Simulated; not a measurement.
# Sharvin conductance of Al (Fm-3m), part 3 of 3

Is Al (Fm-3m) a good ballistic conductor?

unnamed code; plane-wave DFT, PBE, PAW files; ballistic transport by layer matching (Landauer), zero bias.

So far. Step 6 (Current along the normal of (210)): The ballistic conductance of the lead is 1.5e15 S/m², 1.5 % over the 1.5e15 S/m² of the last finished run, within the error estimates, leads' steps apart, of 3.1 and 3.6 %.

**10. Transmission mesh of span 130 Å: output.transmission.kmesh = [54, 54]**

This rung of the mesh ladder takes 54×54 points.

input.yaml

```yaml
crystal:
  lattice:
    - [2.862347037, 0.0, 0.0]
    - [-1.4311735185, 2.4788652485, 0.0]
    - [0.0, 0.0, 7.0112897075]
  atoms:
    - { symbol: Al, position: [0.0, 0.0, 0.0] }
    - { symbol: Al, position: [0.3333333333, 0.6666666667, 0.3333333333] }
    - { symbol: Al, position: [0.6666666667, 0.3333333333, 0.6666666667] }
hamiltonian:
  xc: pbe
scf:
  occupations: { method: methfessel_paxton, width: 0.1 }
kpoints:
  mp_grid: { grid: [16, 16, 6] }
output:
  transmission:
    leads: [[0, 0]]
    kmesh: [54, 54]
    e_range: [-0.27, 0.27]
    de: 0.036
```

Started as:

```console
$ dft run input.yaml --threads 4 --pin off --max-ram 14336MiB --backend cpu --events-out ev --progress --plain --runs-dir out
```

Numbers of over 12 decimals in the logs are rounded to 6 here.

The program printed:

```text
[...]
Crystal: 3 atoms, lattice volume = 49.748 Å³
Basis set: ecut = 420 eV, 995 PW (Γ)
Bands: 9, of which v1, the nominal top of the filled ones, is band 5 counted from 1 (4 counted from 0)
Symmetry: 36 space group operations
[...]
k-points: 162 of 1536
[...]
SCF iter   1: F=—  HF=-1612.516650 eV  |F-HF|=—  |Δ(HF+E_count)|=         —  Δρ=4.57e-4  dr2=2.83e-5  ethr=1.77e-3  ⟨swp⟩=5.6  Hψ=11351  notcnv=0
[...]
SCF iter   4: F=-1612.516787 eV  HF=-1612.516787 eV  |F-HF|=9.78e-11  |Δ(HF+E_count)|=   3.34e-8  S|Δr|=    0.00e0  Δρ=6.38e-6  dr2=1.21e-8  ethr=1.11e-9  ⟨swp⟩=3.4  Hψ=5019  notcnv=0
SCF 1 converged in 4 iterations: F = -1612.516787 eV  dr2 = 1.21e-8
[...]
transmission: 252 of 2439 steps passed
transmission: 495 of 2439 steps passed
[...]
transmission: 2439 of 2439 steps passed
SCF converged after 4 iterations
[...]
Free energy (F): -1612.516787 eV
[...]
Internal energy: -1612.516743 eV  (E = F + TS)
E sigma→0 (E₀):  -1612.516776 eV
Entropy (-TS):   -0.000044 eV (-0.015 meV/atom)
Fermi energy:    7.911683 eV
[...]
--- Band table (eV; the first three rows and the last of 162) ---
[...]
--- Transmission ---
  basis      : 61 plane waves across, 9 finite elements along
  points     : 271, standing for a mesh of 54 x 54
[...]
crystal 0  : Al3, at the sites [0, 0], period 7.0113 Å: whole cells are its period
[...]
filled         : 10.8 meV over the level at which it is neutral
    channels       : 1.358368e0 a spin
[...]
slowest decay  : 0.0328 /Å at (0.3148, 0.2963)
```

It took 49 s on 4 threads of Arm Neoverse V1, shared host; peak memory 0.34 GiB.

Numbers from this step:

```
free energy                                : -1612.5168 eV
Fermi energy                               : 7.912 eV
cell area                                  : 7.095 Å²
ballistic conductance of the lead          : 1.48e15 S/m²
estimated errors of the lead's conductance : 0, 1.3, 0.4 % (band edges, k-mesh, distance from neutral)
lead conductance per cell                  : 1.354 G₀
```

Per spin. Open channels, zone mean, lead against energy, zero at the Fermi level:

```
energy (eV)  open channels, zone mean, lead
     -0.270                            1.28
     -0.234                            1.29
     -0.198                            1.29
     -0.162                            1.29
     -0.126                            1.30
     -0.090                            1.31
     -0.054                            1.33
     -0.018                            1.35
      0.018                            1.36
      0.054                            1.38
      0.090                            1.38
      0.126                            1.39
      0.162                            1.40
      0.198                            1.41
      0.234                            1.42
      0.270                            1.42
```

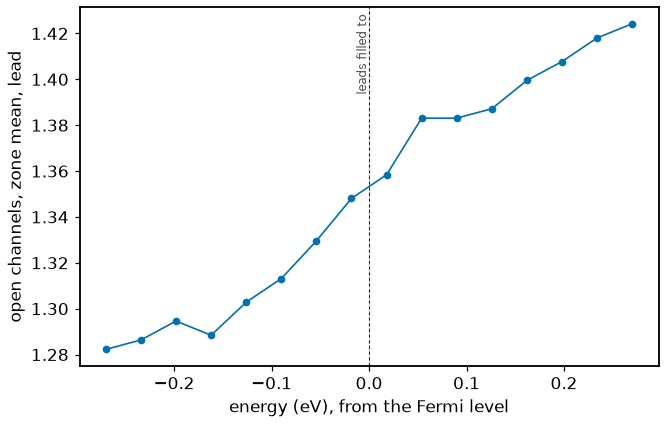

Open channels, zone mean, lead against energy.

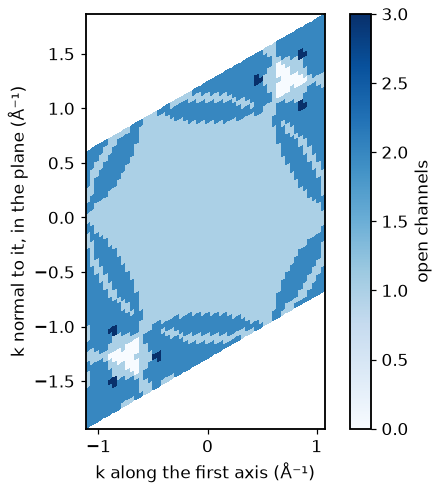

Open channels over k1 and k2. At -0.0180 eV from the Fermi level (the log's summary may quote the solved energy on the other side of it).

**11. Conductance against the mesh**

This step: plane-wave DFT, PBE, PAW files; ballistic transport by layer matching (Landauer), zero bias; conductance against the mesh across the current.

The ballistic conductance of the lead by span of the mesh:

```
span of the mesh (Å)  ballistic conductance of the lead (S/m²)
                20.0                                    1.5e15
                40.0                                    1.5e15
                80.0                                    1.5e15
               130.0                                    1.5e15
```

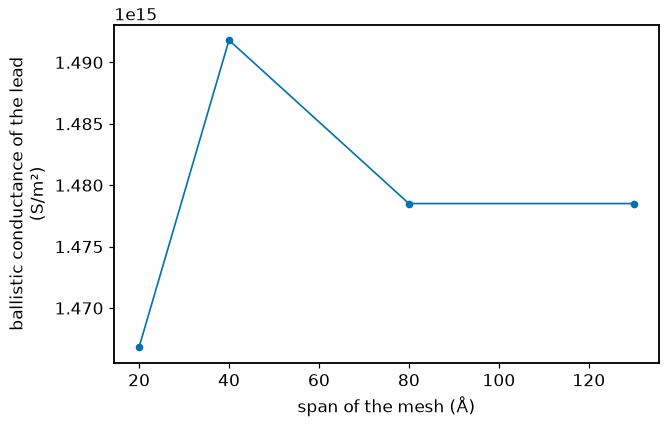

Ballistic conductance of the lead against span of the mesh.

**12. Results**

```json
{"Sharvin conductance along the normal of (100)": "1.5e15 S/m²", "Sharvin conductance along the normal of (110)": "1.5e15 S/m²", "Sharvin conductance along the normal of (111)": "1.5e15 S/m²", "Sharvin conductance along the normal of (210)": "1.5e15 S/m²", "DOS at the Fermi level per atom": "0.410 states/eV an atom", "r.m.s. Fermi speed": "1.5e6 m/s", "resistivity × relaxation time": "3.2e-22 Ω m s"}
```

**Reading.** Al (Fm-3m) conducts ballistically at 1.5 to 1.5×10¹⁵ S/m², above copper's free-electron value, G0 k_F²/4π = 1.14×10¹⁵ S/m² for k_F = 1.36 Å⁻¹. The mean over these directions is 1.5×10¹⁵ S/m²; for a spherical Fermi surface 3/(4 G/A) would give ρλ = 5.0×10⁻¹⁶ Ω m², and narrow wires want a small ρλ. The best direction conducts 4.6 % more than the worst; with an error estimate of up to 5.9 % on each value, that isn't resolved. With the measured resistivity, 2.733 µΩ cm at 300 K (CRC Handbook of Chemistry and Physics, 84th ed., 2003, Electrical Resistivity of Pure Metals), ρτ gives a relaxation time of 12 fs and a mean free path near 18 nm. A ballistic conductance counts channels; it says nothing of how often electrons scatter.

[Logs are printed without paths, hosts, clocks, repeated set-up lines and the standing remarks that a program may print on its own settings, such as how far it seeks lower states.]

[Hosts, paths, dates, database ids (printed as entryN), source tags and the programs' standing remarks are cut or masked in the printed files.]
